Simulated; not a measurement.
# KTaO3 (Pm-3m): Ta_i (6-fold void), q = 0, part 3 of 3

Aim: the structure, spin and electronic states of Ta_i (6-fold void) in KTaO3 (Pm-3m) with charge 0. The model is a cell of 40 host atoms with 1 Ta put in.

Plane-wave PAW DFT, LDA, PBEsol and r2SCAN; relaxation and single points of a defect supercell.

So far. Step 3 (Single point): Under LDA at the first k-point of a 2×2×2 shifted mesh, the highest filled state is spin down, spread over 8 of 41 atoms, and the lowest empty one, 0.25 eV above it, is spin down, spread over 8 of 41 atoms. Step 4 (Single point, PBEsol): Under PBEsol at one point at (¼, ¼, ¼), the highest filled state is spin down, spread over 9 of 41 atoms, and the lowest empty one, 0.34 eV above it, is spin down, spread over 11 of 41 atoms.

### Step 5. Single point, r2SCAN

Level of this step: plane-wave PAW DFT, r2SCAN; single point of a neutral defect supercell on the structure relaxed with LDA.

r2SCAN on the same structure is run to see how far the result rests on the functional, though not on the errors that semilocal functionals share. This run also reports how far each state near the gap is spread, and the spin density at the nuclei.

Contents of q0_M1.r2scan/input.yaml:

```yaml
crystal:
  checkpoint: "../q0_M1.relax.run"
  host: checkpoint
basis:
  ecutwfc: 500
  xc_grid: 2
hamiltonian:
  xc: r2scan
kpoints:
  mp_grid: { grid: [1, 1, 1], shift: [0.25, 0.25, 0.25] }
magnetization:
  spin_polarized: true
  initial_magnetization: 1
  spin_locking: { lock_magnetization: hard }
scf:
  occupations: { method: fermi_dirac, width: 0.01 }
  max_iter: 100
output:
  forces: true
  eigenvalues: true
  charged_corrections:
    epsilon: 5.45
    static_epsilon: 231.95
    defect_position: [0.25, 0.25, 1.0]
  eigenstates: { localisation: true }
  populations: true
  efg: {}
  band_densities: [{ bands: [v1, v1] }, { bands: [c1, c1] }]
  write_density: true
  write_potential: true
  volumetric_format: npy
checkpoint:
  write: "../q0_M1.r2scan.run"
  compress: false
  write_wavefunctions: false
  write_every: 100000
```

The run is started by

```sh
$ dft run input.yaml --threads 4 --pin off --max-ram 6594MiB --backend cpu --events-out ev --progress --plain --runs-dir out
```

Numbers of over 12 decimals in the logs are rounded to 6 here.

Log:

```text
[...]
Warning: This run holds its total moment fixed (magnetization.spin_locking.lock_magnetization: hard) and mixes its density by anderson or broyden (scf.mixing.algorithm, typed or taken by auto). [...]
[...]
Crystal: 41 atoms, lattice volume = 493.780 Å³
Basis set: ecut = 500 eV, 12533 PW (Γ), exchange–correlation on 120×120×120 points (8 copies of the dense FFT grid, shifted against one another)
Bands: 208, of which v1, the nominal top of the filled ones, is band 167 counted from 1 (166 counted from 0)
Symmetry: 1 space group operations
[...]
k-points: 1
[...]
Starting moments: Σ|m| = 1 μB on 1 of 41 sites
[...]
atom  41  Ta V_zz =   +79.982572   η = 0.1106   by run symmetry: allowed
[...]
--- Band table (eV) ---
[...]
--- Löwdin populations: 41 sites ---
  site symbol       q [e]    m [muB]
     0      K      8.0940     0.0047
     1     Ta     11.4072    -0.0120
     2      O      6.7148     0.0282
  [... 1 atom left out ...]
     4      O      6.7150     0.0280
     5      K      8.0940     0.0047
  [... 5 atoms left out ...]
    11     Ta     11.3980    -0.0266
  [... 2 atoms left out ...]
    14      O      6.7148     0.0280
  [... 7 atoms left out ...]
    22      O      6.7148     0.0282
  [... 8 atoms left out ...]
    31     Ta     11.4076    -0.0122
  [... 8 atoms left out ...]
    40     Ta     12.4502     0.9231
  spilling = 0.005196 (of n_electrons = 333.000000)
--- Band densities, each state counted as filled ---
  window                                       electrons  max residual (eV)  cut levels
  bands: [v1, v1]                    1.000000 + 1.000000             2.7e-5           0
  bands: [c1, c1]                    1.000000 + 1.000000             2.0e-5           0
[key lines of the parts left out:]
SCF converged after 22 iterations
Magnetization: 1.0000 μB (167.0000 up, 166.0000 down)
Free energy (F): -115530.844976 eV
Fermi energy:    12.902714 (↑ 12.799498, ↓ 12.902715) eV
```

Run time: 67 s. Hardware: 4 threads of Intel Xeon Platinum 8488C (Sapphire Rapids), shared host; peak memory 1.9 GiB.

Under r2SCAN at one point at (¼, ¼, ¼) the largest force component on this structure is 0.42 eV/Å, so it isn't at rest in these settings.

Under r2SCAN at one point at (¼, ¼, ¼), the highest filled state is spin down, spread over 9 of 41 atoms, and the lowest empty one, 0.50 eV above it, is spin down, spread over 18 of 41 atoms.

The largest moments in the atoms' spheres: Ta41 0.41, O3 0.03, O23 0.03, O15 0.03, O5 0.03, K6 0.02 μB.

Contact couplings A = (2/3) μ0 ge μB gN μN ρs / (2S h), for each element's most abundant magnetic isotope:

| atom | isotope | distance from the centre (Å) | contact spin density (e/Å³) | A (MHz) |
| --- | --- | --- | --- | --- |
| Ta41 | 181Ta | 0.01 | -5.11 | -410.1 |
| Ta27 | 181Ta | 4.86 | 0.0861 | 6.9 |
| Ta17 | 181Ta | 4.85 | 0.0854 | 6.9 |
| O23 | 17O | 2.11 | 0.0594 | -5.3 |
| O3 | 17O | 2.11 | 0.0593 | -5.3 |

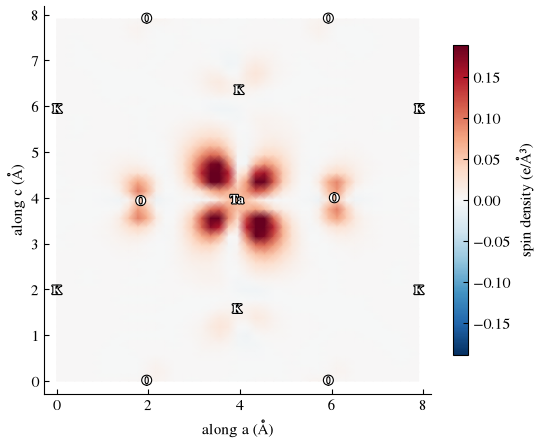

Spin density in the ac plane at fractional y = 0.250, through the centre, with atoms of K and O and Ta within 0.45 Å of it.

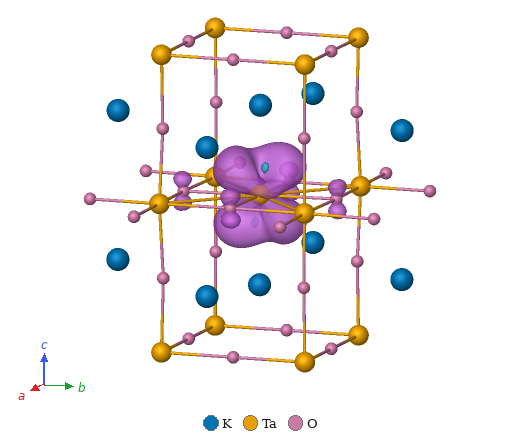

Surfaces of spin density = ±0.048 e/Å³, which hold about 50 % of the integral of its size. The two colours are the two signs. Atoms within 5.5 Å of the centre are drawn.

### Step 6. Outcome

* charge: 0
* total moment: 1.00 μB, locked in the input
* energy gained in the first finished relaxation of this state as set up: 5.61 eV, from the start as set up
* largest displacement from the places given at the start (LDA): 0.41 Å
* neighbours of Ta41 (LDA): O 2.11, O 2.11, O 2.11, O 2.11, K 2.39, K 2.39 Å
* highest filled state at the first k-point (LDA, 2×2×2 shifted mesh): spin down, spread over 8 of 41 atoms
* lowest empty state at the first k-point (LDA, 2×2×2 shifted mesh): 0.25 eV above it, spin down, spread over 8 of 41 atoms
* largest contact hyperfine coupling (LDA, 2×2×2 shifted mesh): -247 MHz (181Ta, Ta41)
* highest filled state at the first k-point (PBEsol, one point at (¼, ¼, ¼)): spin down, spread over 9 of 41 atoms
* lowest empty state at the first k-point (PBEsol, one point at (¼, ¼, ¼)): 0.34 eV above it, spin down, spread over 11 of 41 atoms
* highest filled state at the first k-point (r2SCAN, one point at (¼, ¼, ¼)): spin down, spread over 9 of 41 atoms
* lowest empty state at the first k-point (r2SCAN, one point at (¼, ¼, ¼)): 0.50 eV above it, spin down, spread over 18 of 41 atoms

At charge 0 the cell relaxes by 5.61 eV from its start (a figure that depends in part on that start) in its first finished relaxation; after the last one (LDA) atoms stand up to 0.41 Å from the places given at the start; at the first k-point (LDA, 2×2×2 shifted mesh) the highest filled state is spread over 8 of 41 atoms and the lowest empty one lies 0.25 eV above it. The energy fell by 5.613 eV from the randomly displaced start; against the sites as typed, K1 ends farthest off, by 0.41 Å, once the mean shift is taken out. Under LDA at a 2×2×2 shifted mesh the largest force component on this structure is 0.13 eV/Å, so it isn't at rest in these settings. Under PBEsol at one point at (¼, ¼, ¼) the largest force component on this structure is 0.21 eV/Å, so it isn't at rest in these settings. Keep in mind (LDA results): the images are only 7.9 Å apart; the static dielectric constant is over ten times the electronic one, which points to a soft mode and may be far too large; LDA makes the gap too small and tends to spread out bound carriers; spin–orbit coupling, which can matter with heavy atoms, is left out; force components of up to 0.13 eV/Å remain in a run at the final settings.

[Logs are printed without paths, hosts, clocks, repeated set-up lines and the standing remarks that a program may print on its own settings, such as how far it seeks lower states.]

[Hosts, paths, dates, database ids (printed as entryN), source tags and the programs' standing remarks are cut or masked in the printed files.]

[A defect's name tells the site on which it was built; relaxed atoms can leave that site.]

[For some hosts the program warned that the k-mesh of the response run may be too coarse for force constants and the static dielectric constant; such warnings are not shown here.]
